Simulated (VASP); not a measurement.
## VASP on Cs3Ba: levels and jobs varied

Several runs on Cs3Ba, each with its own level, job or cell. The steps: relaxation of the start cell, reference run, relaxing cell and atoms (RPBE, cell strained) and a single point (BLYP + D3 + SOC, through ASE), changed input. The cell is invented: it takes the structure of a Materials Project entry for K3Ba (space group 221 there), with some of its atoms replaced by other elements, volume scaled by an estimate. It may not be a known or stable phase.

Program: VASP 6.6.1. Level of theory: PBE; plane waves and PAW (Ba_sv, Cs_sv), in the first sound run; inputs show where later runs differ. Results are calculated unless marked as measured.

### Step 1. The starting structure

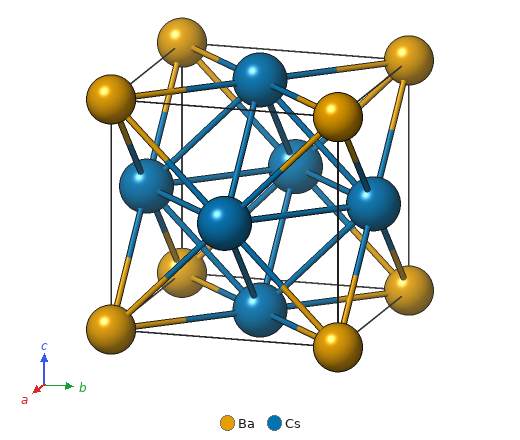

The cell as given, slightly off an axis (barium orange, caesium blue). Some periodic images of atoms are drawn too.

Structure file:

```
Ba Cs
1.0
     7.38716    0.00000    0.00000
     0.00000    7.38716    0.00000
     0.00000    0.00000    7.38716
Ba Cs
1 3
Direct
  0.00000 0.00000 0.00000
  0.00000 0.50000 0.50000
  0.50000 0.00000 0.50000
  0.50000 0.50000 0.00000
```

### Step 2. Relaxation of the start cell

The start need not lie at this functional's minimum. ISIF = 3 frees volume, shape and positions, and EDIFFG sets the threshold on forces and stress at which the search stops. PBE, the usual starting point, adds the gradient of the density.

Input file INCAR:

```
SYSTEM = Cs3Ba
PREC = Accurate
ENCUT = 400
EDIFF = 1E-06
NELM = 100
ISMEAR = -1
SIGMA = 0.05
LREAL = .FALSE.
ALGO = Normal
GGA = PE
LORBIT = 11
LWAVE = .FALSE.
LCHARG = .FALSE.
KPAR = 2
IBRION = 2
NSW = 60
ISIF = 3
EDIFFG = -0.01
```

Input file POSCAR:

```
Cs3Ba
1.0
    7.3871610000      0.0000000000      0.0000000000
    0.0000000000      7.3871610000      0.0000000000
    0.0000000000      0.0000000000      7.3871610000
Ba Cs
1 3
Direct
    0.0000000000      0.0000000000      0.0000000000
    0.0000000000      0.5000000000      0.5000000000
    0.5000000000      0.0000000000      0.5000000000
    0.5000000000      0.5000000000      0.0000000000
```

Input file KPOINTS:

```
Automatic mesh
0
Gamma
3 3 3
0 0 0
```

PAW data sets: Ba_sv and Cs_sv (PBE family, release 64).

Command:

```sh
$ mpirun -np 2 vasp_std
```

What it wrote:

```text
[banner, memory and clock lines left out]
running    2 mpi-ranks, on    1 nodes
 distrk:  each k-point on    1 cores,    2 groups
 distr:  one band on    1 cores,    1 groups

 POSCAR found type information on POSCAR BaCs
 POSCAR found :  2 types and       4 ions
 LDA part: xc-table for (Slater+PW92), standard interpolation
 POSCAR, INCAR and KPOINTS ok, starting setup
 FFT: planning ... GRIDC
 FFT: planning ... GRID_SOFT
 FFT: planning ... GRID
 WAVECAR not read
 entering main loop
       N       E                     dE             d eps       ncg     rms          rms(c)
DAV:   1     0.286563880780E+03    0.28656E+03   -0.11083E+04   176   0.101E+03
DAV:   2     0.354944975312E+02   -0.25107E+03   -0.24902E+03   252   0.205E+02
DAV:   3    -0.249167876778E+01   -0.37986E+02   -0.37864E+02   218   0.872E+01
DAV:   4    -0.380669017416E+01   -0.13150E+01   -0.13114E+01   244   0.174E+01
DAV:   5    -0.383189500341E+01   -0.25205E-01   -0.25190E-01   256   0.212E+00    0.943E-01
DAV:   6    -0.381721351730E+01    0.14681E-01   -0.51830E-02   250   0.623E-01    0.535E-01
DAV:   7    -0.381697436378E+01    0.23915E-03   -0.60978E-02   224   0.641E-01    0.151E-01
DAV:   8    -0.381778151089E+01   -0.80715E-03   -0.40729E-03   218   0.272E-01    0.281E-02
DAV:   9    -0.381785572832E+01   -0.74217E-04   -0.29793E-04   256   0.570E-02    0.273E-02
DAV:  10    -0.381785884435E+01   -0.31160E-05   -0.79917E-05   218   0.338E-02    0.289E-03
DAV:  11    -0.381785962925E+01   -0.78490E-06   -0.38272E-06   186   0.752E-03
   1 F= -.38178596E+01 E0= -.37787712E+01  d E =-.381786E+01
 curvature:   0.00 expect dE= 0.000E+00 dE for cont linesearch  0.000E+00
 trial: gam= 0.00000 g(F)=  0.000E+00 g(S)=  0.375E-04 ort = 0.000E+00 (trialstep = 0.100E+01)
 search vector abs. value=  0.375E-04
 reached required accuracy - stopping structural energy minimisation
```

It took 9.2 s on 2 MPI ranks of Intel Xeon 6975P-C (Granite Rapids), shared host; peak memory 0.6 GiB.

Lines that name or quote the potential files are left out of all logs, and their timing lines are given in words.

Parts of OUTCAR (step 2):

```text
ion  position               nearest neighbor table
   1  0.000  0.000  0.000-
   2  0.000  0.500  0.500-
   3  0.500  0.000  0.500-
   4  0.500  0.500  0.000-

  LATTYP: Found a simple cubic cell.
 ALAT       =     7.3871610000

 Subroutine GETGRP returns: Found 48 space group operations
 (whereof 48 operations were pure point group operations)

The static configuration has the point symmetry O_h .

 Found      4 irreducible k-points:

   k-points           NKPTS =      4   k-points in BZ     NKDIM =      4   number of bands    NBANDS=     22

   dimension x,y,z NGX =    48 NGY =   48 NGZ =   48
   dimension x,y,z NGXF=    96 NGYF=   96 NGZF=   96

   ENCUT  =  400.0 eV  29.40 Ry    5.42 a.u.  12.05 12.05 12.05*2*pi/ulx,y,z

   NELECT =      37.0000    total number of electrons

 k-points in reciprocal lattice and weights: Automatic mesh
   0.00000000  0.00000000  0.00000000       0.037
   0.33333333  0.00000000  0.00000000       0.222
   0.33333333  0.33333333  0.00000000       0.444
   0.33333333  0.33333333  0.33333333       0.296

 average (electrostatic) potential at core
       1 -41.8379       2 -52.6657       3 -52.6657       4 -52.6657

 E-fermi :   0.5587

 k-point     1 :       0.0000    0.0000    0.0000
  band No.  band energies     occupation
    ...
     15      -9.6755      2.00000
     16      -9.6755      2.00000
     17      -1.3403      2.00000
     18       0.5515      1.07167
     19       0.5515      1.07167
     20       0.7490      0.04349
     21       1.1611      0.00001
     22       1.1611      0.00001

 k-point     2 :       0.3333    0.0000    0.0000
  band No.  band energies     occupation
    ...
     14      -9.7115      2.00000
     15      -9.6853      2.00000
     16      -9.6853      2.00000
     17      -0.9379      2.00000
     18       0.1269      1.99964
     19       0.8080      0.01355
     20       1.0726      0.00007
     21       1.2852      0.00000
     22       1.2924      0.00000

 k-point     3 :       0.3333    0.3333    0.0000
  band No.  band energies     occupation
    ...
     15      -9.6962      2.00000
     16      -9.6731      2.00000
     17      -0.5799      2.00000
     18       0.3754      1.95008
     19       0.4956      1.55817
     20       1.0369      0.00014
     21       1.1657      0.00001
     22       1.3697      0.00000

  Total        0.0322095      0.0322095      0.0322095     -0.0000000     -0.0000000     -0.0000000
  in kB        0.1280154      0.1280154      0.1280154     -0.0000000     -0.0000000     -0.0000000
  external PRESSURE =       0.1280154 kB  Pullay stress =       0.0000000 kB

  energy-cutoff  :      400.00
  volume of cell :      403.12
      direct lattice vectors                 reciprocal lattice vectors
     7.387161000  0.000000000  0.000000000     0.135370002  0.000000000  0.000000000
     0.000000000  7.387161000  0.000000000     0.000000000  0.135370002  0.000000000
     0.000000000  0.000000000  7.387161000     0.000000000  0.000000000  0.135370002

 POSITION                                       TOTAL-FORCE (eV/Angst)
 -----------------------------------------------------------------------------------
      0.00000      0.00000      0.00000         0.000000      0.000000      0.000000
      0.00000      3.69358      3.69358         0.000000      0.000000      0.000000
      3.69358      0.00000      3.69358         0.000000      0.000000      0.000000
      3.69358      3.69358      0.00000         0.000000      0.000000      0.000000
 -----------------------------------------------------------------------------------
    total drift:                                0.000000     -0.000000     -0.000000

  FREE ENERGIE OF THE ION-ELECTRON SYSTEM (eV)
  ---------------------------------------------------
  free  energy   TOTEN  =        -3.8178596293 eV

  energy  without entropy=       -3.7396826805  energy(sigma->0) =       -3.77877115

 reached required accuracy - stopping structural energy minimisation

 total charge
# of ion       s       p       d       tot
------------------------------------------
    1        2.088   5.573   0.126   7.787
    2        1.863   4.678   0.015   6.557
    3        1.863   4.678   0.015   6.557
    4        1.863   4.678   0.015   6.557
--------------------------------------------------
tot          7.677  19.608   0.172  27.457

[... 1 further part left out ...]
```

This run has no spin polarisation. Its electron count is odd, so without a moment it is a metal by construction. The k-mesh is coarse for a metal. Harder data sets than Ba_sv exist (the GW ones), and pressures, volumes and forces can shift noticeably with them. The run keeps the 48 symmetry operations of its start, so it cannot find a distortion of lower symmetry.

Little changed from the start: no atom moved by 0.005 Å and no cell edge by 0.1 %.

Numbers from this step:

| Property | Result |
| --- | --- |
| electrons | 37 |
| bands | 22 |
| irreducible k-points | 4 |
| symmetry operations | 48 |
| free energy (TOTEN) | -3.818 eV |
| energy at zero smearing | -3.779 eV |
| Fermi energy | 0.5587 eV |
| pressure | 0.01280 GPa |
| metallic | yes |
| SCF cycles over all ionic steps | 11 |

It ends with forces that vanish by symmetry and a pressure of 0.01 GPa.

### Step 3. Reference run

A single point gives energy, forces and stress at these settings.

INCAR, as its differences from that of step 2:

```diff
@@ -14,5 +14,2 @@
 KPAR = 2
-IBRION = 2
-NSW = 60
-ISIF = 3
-EDIFFG = -0.01
+ISIF = 2
```

POSCAR is that of step 2.

KPOINTS is that of step 2.

Command:

```sh
$ mpirun -np 2 vasp_std
```

What it wrote:

```text
[... set-up lines as in an earlier step ...]
 entering main loop
       N       E                     dE             d eps       ncg     rms          rms(c)
[... 11 cycles as in an earlier step ...]
   1 F= -.38178596E+01 E0= -.37787712E+01  d E =-.781769E-01
```

Run time: 9.8 s. Hardware: 2 MPI ranks; peak memory 0.6 GiB.

From OUTCAR (step 3):

```text
The static configuration has the point symmetry O_h .

 Found      4 irreducible k-points:

   NELECT =      37.0000    total number of electrons

 E-fermi :   0.5587

[... 18 parts as in an earlier step ...]
```

Numbers from this step:

- SCF cycles: 11

The pressure is 0.01 GPa and the largest force 0.000 eV/Å.

[end of part 1 of 3]

[Lines on the potential files, build, host, timing and source positions are cut from VASP's logs without a mark.]

[Logs are printed without paths, hosts, clocks, repeated set-up lines and the standing remarks that a program may print on its own settings, such as how far it seeks lower states.]

[Hosts, paths, dates, database ids (printed as entryN), source tags and the programs' standing remarks are cut or masked in the printed files.]

[A measured line is paired with the nearest computed mode of its activity, which favours agreement.]

[In band tables of VASP the shares of atoms and orbitals are scaled to a sum of 1 inside the atoms' spheres.]
